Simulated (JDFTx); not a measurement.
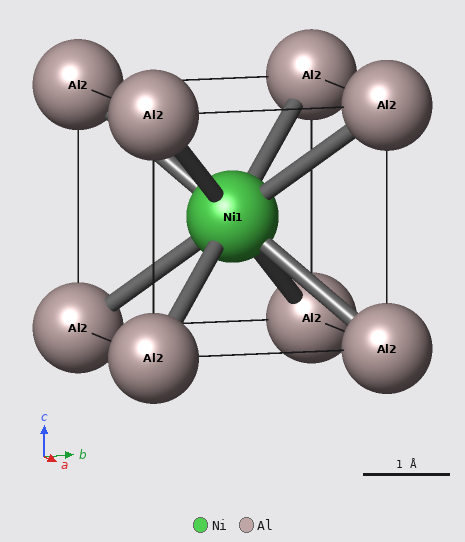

Fig. 1: The input geometry (ball-and-stick view of the cell of the calculation, seen slightly off an axis; atoms are numbered from 1 in the order of the input). An atom can appear more than once, as a periodic image. Near neighbours in the periodic cell (some may lie outside the picture): Ni has 8 Al at 2.50 Å; Al has 8 Ni at 2.50 Å.

## Geometry relaxation, with input and output: AlNi (part 1 of 2)

System: AlNi (Pm-3m, 2 atoms in the cell).
Method: Kohn-Sham DFT of a periodic cell, BLYP, PseudoDojo-SR-PBE-0.5-standard, spin-polarised (JDFTx 1.7.0 (patched build)).

The structure derives from an entry of the Crystallography Open Database.

The input
```
include AlNi.lattice
coords-type Lattice
include AlNi.ionpos

ion-species pseudo/Ni.upf
ion-species pseudo/Al.upf
elec-cutoff 49 392
elec-ex-corr gga-x-b88 gga-c-lyp
kpoint-folding 4 4 4
elec-smearing Fermi 0.0018374661
elec-n-bands 17
spintype z-spin
initial-magnetic-moments Ni 1
elec-initial-magnetization 1 no
electronic-SCF nIterations 100 energyDiffThreshold 1e-09
electronic-minimize nIterations 30 energyDiffThreshold 1e-7
forces-output-coords Cartesian
lattice-minimize nIterations 40 energyDiffThreshold 1e-6

dump-name run.$VAR
dump End Ecomponents EigStats BandEigs Kpoints Forces Stress ElecDensity Dtot
```

File AlNi.lattice
```
lattice \
    5.4443009650     0.0000000000     0.0000000000 \
    0.0000000000     5.4443009650     0.0000000000 \
    0.0000000000     0.0000000000     5.4443009650
```

File AlNi.ionpos
```
ion Ni     0.5000000000     0.5000000000     0.5000000000 1
ion Al     0.0000000000     0.0000000000     0.0000000000 1
```

Hardware: 1 thread of Intel Xeon (Granite Rapids), 192 GiB of memory available, shared host.

Run as:
```bash
jdftx -c 1 -i AlNi.in -o AlNi.out
```

What the program printed
```
*************** JDFTx 1.7.0 (patched build) ***************

Input parsed successfully to the following command list (including defaults):

basis kpoint-dependent
coords-type Lattice
core-overlap-check vector
coulomb-interaction Periodic
davidson-band-ratio 1.1
dump End Forces ElecDensity Dtot BandEigs EigStats Ecomponents Stress Kpoints
dump-name run.$VAR
elec-cutoff 49 392
elec-eigen-algo Davidson
elec-ex-corr gga-x-b88 gga-c-lyp
elec-initial-magnetization 1.000000 no
elec-n-bands 17 1
elec-smearing Fermi 0.00183747
electronic-minimize  \
	dirUpdateScheme      FletcherReeves \
	linminMethod         DirUpdateRecommended \
	nIterations          30 \
	history              15 \
	knormThreshold       0 \
	maxThreshold         no \
	energyDiffThreshold  1e-07 \
	nEnergyDiff          2 \
	convergeAll          no \
	alphaTstart          1 \
	alphaTmin            1e-10 \
	updateTestStepSize   yes \
	alphaTreduceFactor   0.1 \
	alphaTincreaseFactor 3 \
	nAlphaAdjustMax      3 \
	wolfeEnergy          0.0001 \
	wolfeGradient        0.9 \
	abortOnFailedStep    no \
	fdTest               no
electronic-scf  \
	nIterations	100 \
	energyDiffThreshold	1e-09 \
	residualThreshold	1e-07 \
	mixFraction	0.5 \
	qMetric	0.8 \
	history	10 \
	nEigSteps	2 \
	eigDiffThreshold	1e-08 \
	mixedVariable	Density \
	qKerker	0.8 \
	qKappa	-1 \
	verbose	no \
	mixFractionMag	1.5
exchange-regularization WignerSeitzTruncated
fluid None
fluid-ex-corr lda-TF lda-PZ
fluid-gummel-loop 10 1.000000e-05
fluid-minimize  \
	dirUpdateScheme      PolakRibiere \
	linminMethod         DirUpdateRecommended \
	nIterations          100 \
	history              15 \
	knormThreshold       0 \
	maxThreshold         no \
	energyDiffThreshold  0 \
	nEnergyDiff          2 \
	convergeAll          no \
	alphaTstart          1 \
	alphaTmin            1e-10 \
	updateTestStepSize   yes \
	alphaTreduceFactor   0.1 \
	alphaTincreaseFactor 3 \
	nAlphaAdjustMax      3 \
	wolfeEnergy          0.0001 \
	wolfeGradient        0.9 \
	abortOnFailedStep    no \
	fdTest               no
fluid-solvent H2O 55.338 ScalarEOS \
	epsBulk 78.4 \
	pMol 0.92466 \
	epsInf 1.77 \
	Pvap 1.06736e-10 \
	sigmaBulk 4.62e-05 \
	Rvdw 2.61727 \
	Res 1.42 \
	tauNuc 343133 \
	poleEl 15 7 1
forces-output-coords Cartesian
initial-magnetic-moments  \
	Ni 1
ion Ni   0.500000000000000   0.500000000000000   0.500000000000000 1
ion Al   0.000000000000000   0.000000000000000   0.000000000000000 1
ion-species pseudo/Ni.upf
ion-species pseudo/Al.upf
ion-width 0
ionic-minimize  \
	dirUpdateScheme      L-BFGS \
	linminMethod         DirUpdateRecommended \
	nIterations          0 \
	history              15 \
	knormThreshold       0.0001 \
	maxThreshold         no \
	energyDiffThreshold  1e-06 \
	nEnergyDiff          2 \
	convergeAll          no \
	alphaTstart          1 \
	alphaTmin            1e-10 \
	updateTestStepSize   yes \
	alphaTreduceFactor   0.1 \
	alphaTincreaseFactor 3 \
	nAlphaAdjustMax      3 \
	wolfeEnergy          0.0001 \
	wolfeGradient        0.9 \
	abortOnFailedStep    no \
	fdTest               no
kpoint   0.000000000000   0.000000000000   0.000000000000  1.00000000000000
kpoint-folding 4 4 4
latt-move-scale 1 1 1
latt-scale 1 1 1
lattice  \
	   5.444300965000000    0.000000000000000    0.000000000000000  \
	   0.000000000000000    5.444300965000000    0.000000000000000  \
	   0.000000000000000    0.000000000000000    5.444300965000000
lattice-minimize  \
	dirUpdateScheme      L-BFGS \
	linminMethod         DirUpdateRecommended \
	nIterations          40 \
	history              15 \
	knormThreshold       0 \
	maxThreshold         no \
	energyDiffThreshold  1e-06 \
	nEnergyDiff          2 \
	convergeAll          no \
	alphaTstart          1 \
	alphaTmin            1e-10 \
	updateTestStepSize   yes \
	alphaTreduceFactor   0.1 \
	alphaTincreaseFactor 3 \
	nAlphaAdjustMax      3 \
	wolfeEnergy          0.0001 \
	wolfeGradient        0.9 \
	abortOnFailedStep    no \
	fdTest               no
lcao-params -1 1e-06 0.00183747
pcm-variant GLSSA13
perturb-minimize  \
	nIterations            0 \
	algorithm              MINRES \
	residualTol            0.0001 \
	residualDiffThreshold  0.0001 \
	CGBypass               no \
	recomputeResidual      no
spintype z-spin
subspace-rotation-factor 1 yes
symmetries automatic
symmetry-threshold 0.0001

---------- Setting up symmetries ----------

Found 48 point-group symmetries of the bravais lattice
Found 48 space-group symmetries with basis
Applied RMS atom displacement 0 bohrs to make symmetries exact.

---------- Initializing the Grid ----------
R =
[       5.4443            0            0  ]
[            0       5.4443            0  ]
[            0            0       5.4443  ]
unit cell volume = 161.371
G =
[    1.15408          0          0  ]
[          0    1.15408          0  ]
[          0          0    1.15408  ]
Minimum fftbox size, Smin = [  52  52  52  ]
Chosen fftbox size, S = [  54  54  54  ]

---------- Initializing tighter grid for wavefunction operations ----------
R =
[       5.4443            0            0  ]
[            0       5.4443            0  ]
[            0            0       5.4443  ]
unit cell volume = 161.371
G =
[    1.15408          0          0  ]
[          0    1.15408          0  ]
[          0          0    1.15408  ]
Minimum fftbox size, Smin = [  36  36  36  ]
Chosen fftbox size, S = [  36  36  36  ]

---------- Exchange Correlation functional ----------
Initialized LibXC exchange functional 'Becke 88'
Initialized LibXC correlation functional 'Lee, Yang & Parr'

---------- Setting up pseudopotentials ----------
Width of ionic core gaussian charges (only for fluid interactions / plotting) set to 0

Reading pseudopotential file 'pseudo/Ni.upf':
  'Ni' pseudopotential, 'PBE' functional
  Generated using ONCVPSP code by D. R. Hamann
  18 valence electrons, 4 orbitals, 6 projectors, 1001 radial grid points, with lMax = 2
    3S    l: 0   occupation:  2.0   eigenvalue: -4.081355
    3P    l: 1   occupation:  6.0   eigenvalue: -2.623460
    3D    l: 2   occupation:  8.0   eigenvalue: -0.326118
    4S    l: 0   occupation:  2.0   eigenvalue: -0.207378
  Core radius for overlap checks: 1.60 bohrs.

Reading pseudopotential file 'pseudo/Al.upf':
  'Al' pseudopotential, 'PBE' functional
  Generated using ONCVPSP code by D. R. Hamann
  3 valence electrons, 2 orbitals, 6 projectors, 1001 radial grid points, with lMax = 2
    3S    l: 0   occupation:  2.0   eigenvalue: -0.284914
    3P    l: 1   occupation:  1.0   eigenvalue: -0.099668
  Core radius for overlap checks: 1.74 bohrs.

Initialized 2 species with 2 total atoms.

Folded 1 k-points by 4x4x4 to 64 k-points.

---------- Setting up k-points, bands, fillings ----------
Reduced to 10 k-points under symmetry.
Computing the number of bands and number of electrons
Calculating initial fillings.
nElectrons:  21.000000   nBands: 17   nStates: 20

----- Setting up reduced wavefunction bases (one per k-point) -----
average nbasis = 2644.453 , ideal nbasis = 2643.714

---------- Setting up ewald sum ----------
Optimum gaussian width for ewald sums = 1.934998 bohr.
Real space sum over 1331 unit cells with max indices [  5  5  5  ]
Reciprocal space sum over 2197 terms with max indices [  6  6  6  ]

---------- Allocating electronic variables ----------
Initializing wave functions:  linear combination of atomic orbitals
Note: number of bands (17) exceeds available atomic orbitals (14)
Ni (M=1) pseudo-atom majority spin occupations:   s ( 1 0.5 )  p ( 3 )  d ( 5 )
Ni (M=1) pseudo-atom minority spin occupations:   s ( 1 0 )  p ( 3 )  d ( 4.5 )
Al pseudo-atom occupations:   s ( 2 )  p ( 1 )
	FillingsUpdate:  mu: +1.301358192  nElectrons: 21.000000  magneticMoment: [ Abs: 0.14894  Tot: +0.14543 ]
LCAOMinimize: Iter:   0  F: -163.7501454118515198  |grad|_K:  1.695e-02  alpha:  1.000e+00
	FillingsUpdate:  mu: +1.297296756  nElectrons: 21.000000  magneticMoment: [ Abs: 0.04536  Tot: +0.03319 ]
LCAOMinimize: Iter:   1  F: -163.8462951390255569  |grad|_K:  1.740e-02  alpha:  5.422e-02  linmin: -1.876e-02  cgtest:  9.193e-01
LCAOMinimize: 	Predicted alpha/alphaT>3.000000, increasing alphaT to 1.626612e-01.
[... 53 lines of inner loops ...]
LCAOMinimize: Iter:  20  F: -166.0350530219061795  |grad|_K:  9.371e-07  alpha:  1.070e+00  linmin:  1.356e-03  cgtest: -6.373e-03
	FillingsUpdate:  mu: +0.576755894  nElectrons: 21.000000  magneticMoment: [ Abs: 0.09560  Tot: -0.07475 ]
LCAOMinimize: Iter:  21  F: -166.0350530228720061  |grad|_K:  7.225e-07  alpha:  3.810e-01  linmin:  2.988e-05  cgtest:  2.030e-03
LCAOMinimize: Converged (|Delta F|<1.000000e-06 for 2 iters).

--------- Lattice Minimization ---------

-------- Electronic minimization -----------
Will mix electronic density at each iteration.
	FillingsUpdate:  mu: +0.576755894  nElectrons: 21.000000  magneticMoment: [ Abs: 0.09560  Tot: -0.07475 ]
	FillingsUpdate:  mu: +0.561301301  nElectrons: 21.000000  magneticMoment: [ Abs: 0.09560  Tot: -0.07475 ]
SCF: Cycle:  0   F: -166.033758788004491   dF: +1.294e-03   |Residual|: 2.885e-01   |deigs|: 3.679e-01
	FillingsUpdate:  mu: +0.512514852  nElectrons: 21.000000  magneticMoment: [ Abs: 0.03459  Tot: +0.01577 ]
SCF: Cycle:  1   F: -165.993303251363074   dF: +4.046e-02   |Residual|: 2.874e-01   |deigs|: 8.719e-02
	FillingsUpdate:  mu: +0.531495958  nElectrons: 21.000000  magneticMoment: [ Abs: 0.02046  Tot: +0.00796 ]
SCF: Cycle:  2   F: -166.121382002523092   dF: -1.281e-01   |Residual|: 2.764e-02   |deigs|: 5.131e-02
	FillingsUpdate:  mu: +0.533728823  nElectrons: 21.000000  magneticMoment: [ Abs: 0.00727  Tot: -0.00163 ]
SCF: Cycle:  3   F: -166.120891141094972   dF: +4.909e-04   |Residual|: 2.889e-02   |deigs|: 3.629e-03
	FillingsUpdate:  mu: +0.531926549  nElectrons: 21.000000  magneticMoment: [ Abs: 0.00408  Tot: -0.00181 ]
SCF: Cycle:  4   F: -166.121636751626312   dF: -7.456e-04   |Residual|: 3.632e-03   |deigs|: 4.247e-03
	FillingsUpdate:  mu: +0.532317564  nElectrons: 21.000000  magneticMoment: [ Abs: 0.00149  Tot: +0.00064 ]
SCF: Cycle:  5   F: -166.121651533286752   dF: -1.478e-05   |Residual|: 1.506e-03   |deigs|: 8.203e-04
	FillingsUpdate:  mu: +0.532170340  nElectrons: 21.000000  magneticMoment: [ Abs: 0.00081  Tot: +0.00018 ]
SCF: Cycle:  6   F: -166.121654989900776   dF: -3.457e-06   |Residual|: 3.105e-04   |deigs|: 2.842e-04
	FillingsUpdate:  mu: +0.532183830  nElectrons: 21.000000  magneticMoment: [ Abs: 0.00019  Tot: +0.00005 ]
SCF: Cycle:  7   F: -166.121655332617649   dF: -3.427e-07   |Residual|: 1.598e-04   |deigs|: 8.882e-05
	FillingsUpdate:  mu: +0.532199225  nElectrons: 21.000000  magneticMoment: [ Abs: 0.00008  Tot: +0.00004 ]
SCF: Cycle:  8   F: -166.121655460302065   dF: -1.277e-07   |Residual|: 6.339e-05   |deigs|: 8.559e-05
	FillingsUpdate:  mu: +0.532193615  nElectrons: 21.000000  magneticMoment: [ Abs: 0.00007  Tot: +0.00000 ]
SCF: Cycle:  9   F: -166.121655486823556   dF: -2.652e-08   |Residual|: 3.380e-05   |deigs|: 7.096e-05
	FillingsUpdate:  mu: +0.532190975  nElectrons: 21.000000  magneticMoment: [ Abs: 0.00002  Tot: -0.00002 ]
SCF: Cycle: 10   F: -166.121655494284738   dF: -7.461e-09   |Residual|: 2.669e-05   |deigs|: 6.085e-05
	FillingsUpdate:  mu: +0.532192499  nElectrons: 21.000000  magneticMoment: [ Abs: 0.00002  Tot: -0.00001 ]
SCF: Cycle: 11   F: -166.121655496683815   dF: -2.399e-09   |Residual|: 1.280e-05   |deigs|: 5.984e-05
	FillingsUpdate:  mu: +0.532192862  nElectrons: 21.000000  magneticMoment: [ Abs: 0.00001  Tot: -0.00000 ]
SCF: Cycle: 12   F: -166.121655497222861   dF: -5.390e-10   |Residual|: 4.151e-06   |deigs|: 5.473e-05
	FillingsUpdate:  mu: +0.532192980  nElectrons: 21.000000  magneticMoment: [ Abs: 0.00000  Tot: +0.00000 ]
SCF: Cycle: 13   F: -166.121655497385348   dF: -1.625e-10   |Residual|: 6.099e-07   |deigs|: 2.640e-04
SCF: Converged (|Delta E|<1.000000e-09 for 2 iters).

Setting wave functions to eigenvectors of Hamiltonian
WARNING: the partial cores' own exchange and correlation, taken off the total, pulls at atoms by up to 5.0e-31 Eh/a0
   and adds -0.385 GPa to the pressure: cores overlap, or the grid is coarse for them. See exc-core.
# Lattice vectors:
R =
[       5.4443            0            0  ]
[            0       5.4443            0  ]
[            0            0       5.4443  ]
unit cell volume = 161.371

# Strain tensor in Cartesian coordinates:
[            0            0            0  ]
[            0            0            0  ]
[            0            0            0  ]

# Stress tensor in Cartesian coordinates [Eh/a0^3]:
[  -0.00021668            0            0  ]
[            0  -0.00021668            0  ]
[            0            0  -0.00021668  ]

# Ionic positions in lattice coordinates:
ion Ni   0.500000000000000   0.500000000000000   0.500000000000000 1
ion Al   0.000000000000000   0.000000000000000   0.000000000000000 1

# Forces in Cartesian coordinates:
force Ni   0.000000000000000   0.000000000000000  -0.000000000000000 1
force Al   0.000000000000000   0.000000000000000   0.000000000000000 1

# Energy components:
   Eewald =      -94.7255811224300430
       EH =       64.1279203878278707
     Eloc =     -170.8495528045151559
      Enl =      -26.0499752584943778
      Exc =      -22.4252977805838825
 Exc_core =        3.8658537164889677
       KE =       79.9353745596914820
-------------------------------------
     Etot =     -166.1212583020151783
       TS =        0.0003971953701574
-------------------------------------
        F =     -166.1216554973853476

LatticeMinimize: Iter:   0  F: -166.121655497385348  |grad|_K:  1.112e-02

#--- Lowdin population analysis ---
# oxidation-state Ni +0.495
# magnetic-moments Ni -0.000
# oxidation-state Al -0.306
# magnetic-moments Al +0.000

-------- Electronic minimization -----------
Will mix electronic density at each iteration.
	FillingsUpdate:  mu: +0.532192980  nElectrons: 21.000000  magneticMoment: [ Abs: 0.00000  Tot: +0.00000 ]
	FillingsUpdate:  mu: +0.530017059  nElectrons: 21.000000  magneticMoment: [ Abs: 0.00000  Tot: +0.00000 ]
SCF: Cycle:  0   F: -166.121772448946274   dF: -3.758e-05   |Residual|: 6.937e-04   |deigs|: 2.004e-04
	FillingsUpdate:  mu: +0.530145893  nElectrons: 21.000000  magneticMoment: [ Abs: 0.00003  Tot: -0.00000 ]
SCF: Cycle:  1   F: -166.121772156364756   dF: +2.926e-07   |Residual|: 1.131e-03   |deigs|: 2.676e-04
	FillingsUpdate:  mu: +0.530088404  nElectrons: 21.000000  magneticMoment: [ Abs: 0.00002  Tot: +0.00000 ]
SCF: Cycle:  2   F: -166.121773377441343   dF: -1.221e-06   |Residual|: 4.236e-04   |deigs|: 1.300e-04
	FillingsUpdate:  mu: +0.530070993  nElectrons: 21.000000  magneticMoment: [ Abs: 0.00004  Tot: +0.00000 ]
SCF: Cycle:  3   F: -166.121773393474257   dF: -1.603e-08   |Residual|: 3.295e-04   |deigs|: 7.240e-05
	FillingsUpdate:  mu: +0.530081061  nElectrons: 21.000000  magneticMoment: [ Abs: 0.00001  Tot: +0.00000 ]
SCF: Cycle:  4   F: -166.121773457398973   dF: -6.392e-08   |Residual|: 7.452e-05   |deigs|: 4.054e-05
	FillingsUpdate:  mu: +0.530086595  nElectrons: 21.000000  magneticMoment: [ Abs: 0.00001  Tot: -0.00000 ]
SCF: Cycle:  5   F: -166.121773455413006   dF: +1.986e-09   |Residual|: 9.421e-05   |deigs|: 3.088e-05
	FillingsUpdate:  mu: +0.530084057  nElectrons: 21.000000  magneticMoment: [ Abs: 0.00000  Tot: -0.00000 ]
SCF: Cycle:  6   F: -166.121773460516238   dF: -5.103e-09   |Residual|: 3.331e-05   |deigs|: 3.359e-05
	FillingsUpdate:  mu: +0.530083310  nElectrons: 21.000000  magneticMoment: [ Abs: 0.00000  Tot: -0.00000 ]
SCF: Cycle:  7   F: -166.121773461182499   dF: -6.663e-10   |Residual|: 9.735e-06   |deigs|: 3.119e-05
	FillingsUpdate:  mu: +0.530082935  nElectrons: 21.000000  magneticMoment: [ Abs: 0.00000  Tot: +0.00000 ]
SCF: Cycle:  8   F: -166.121773461266372   dF: -8.387e-11   |Residual|: 2.601e-06   |deigs|: 2.809e-05
SCF: Converged (|Delta E|<1.000000e-09 for 2 iters).

Setting wave functions to eigenvectors of Hamiltonian
LatticeMinimize: 	Wolfe criterion not satisfied: alpha: 1  (E-E0)/|gdotd0|: -0.953282  gdotd/gdotd0: 0.907033 (taking cubic step)

-------- Electronic minimization -----------
Will mix electronic density at each iteration.
	FillingsUpdate:  mu: +0.530082935  nElectrons: 21.000000  magneticMoment: [ Abs: 0.00000  Tot: +0.00000 ]
	FillingsUpdate:  mu: +0.525757061  nElectrons: 21.000000  magneticMoment: [ Abs: 0.00000  Tot: +0.00000 ]
SCF: Cycle:  0   F: -166.121971447671484   dF: -1.491e-04   |Residual|: 1.367e-03   |deigs|: 1.323e-04
	FillingsUpdate:  mu: +0.526010533  nElectrons: 21.000000  magneticMoment: [ Abs: 0.00001  Tot: +0.00000 ]
SCF: Cycle:  1   F: -166.121970269919444   dF: +1.178e-06   |Residual|: 2.240e-03   |deigs|: 4.887e-04
	FillingsUpdate:  mu: +0.525897224  nElectrons: 21.000000  magneticMoment: [ Abs: 0.00000  Tot: +0.00000 ]
SCF: Cycle:  2   F: -166.121975035894167   dF: -4.766e-06   |Residual|: 8.477e-04   |deigs|: 2.442e-04
	FillingsUpdate:  mu: +0.525862676  nElectrons: 21.000000  magneticMoment: [ Abs: 0.00002  Tot: -0.00000 ]
SCF: Cycle:  3   F: -166.121975108502284   dF: -7.261e-08   |Residual|: 6.506e-04   |deigs|: 1.329e-04
	FillingsUpdate:  mu: +0.525883477  nElectrons: 21.000000  magneticMoment: [ Abs: 0.00000  Tot: +0.00000 ]
SCF: Cycle:  4   F: -166.121975360679755   dF: -2.522e-07   |Residual|: 1.245e-04   |deigs|: 6.633e-05
	FillingsUpdate:  mu: +0.525894427  nElectrons: 21.000000  magneticMoment: [ Abs: 0.00000  Tot: +0.00000 ]
SCF: Cycle:  5   F: -166.121975342656327   dF: +1.802e-08   |Residual|: 2.111e-04   |deigs|: 3.695e-05
	FillingsUpdate:  mu: +0.525888287  nElectrons: 21.000000  magneticMoment: [ Abs: 0.00000  Tot: +0.00000 ]
SCF: Cycle:  6   F: -166.121975369002740   dF: -2.635e-08   |Residual|: 6.412e-05   |deigs|: 3.014e-05
	FillingsUpdate:  mu: +0.525886071  nElectrons: 21.000000  magneticMoment: [ Abs: 0.00000  Tot: +0.00000 ]
SCF: Cycle:  7   F: -166.121975371753564   dF: -2.751e-09   |Residual|: 1.043e-05   |deigs|: 2.416e-05
	FillingsUpdate:  mu: +0.525886007  nElectrons: 21.000000  magneticMoment: [ Abs: 0.00000  Tot: +0.00000 ]
SCF: Cycle:  8   F: -166.121975371837266   dF: -8.370e-11   |Residual|: 1.365e-05   |deigs|: 1.711e-05
	FillingsUpdate:  mu: +0.525886202  nElectrons: 21.000000  magneticMoment: [ Abs: 0.00000  Tot: +0.00000 ]
SCF: Cycle:  9   F: -166.121975371899737   dF: -6.247e-11   |Residual|: 1.119e-05   |deigs|: 1.538e-05
SCF: Converged (|Delta E|<1.000000e-09 for 2 iters).

Setting wave functions to eigenvectors of Hamiltonian
# Lattice vectors:
R =
[      5.46358            0            0  ]
[            0      5.46358            0  ]
[            0            0      5.46358  ]
unit cell volume = 163.092

# Strain tensor in Cartesian coordinates:
[    0.0035418            0            0  ]
[            0    0.0035418            0  ]
[            0            0    0.0035418  ]

# Stress tensor in Cartesian coordinates [Eh/a0^3]:
[ -0.000154989            0            0  ]
[            0 -0.000154989            0  ]
[            0            0 -0.000154989  ]
```
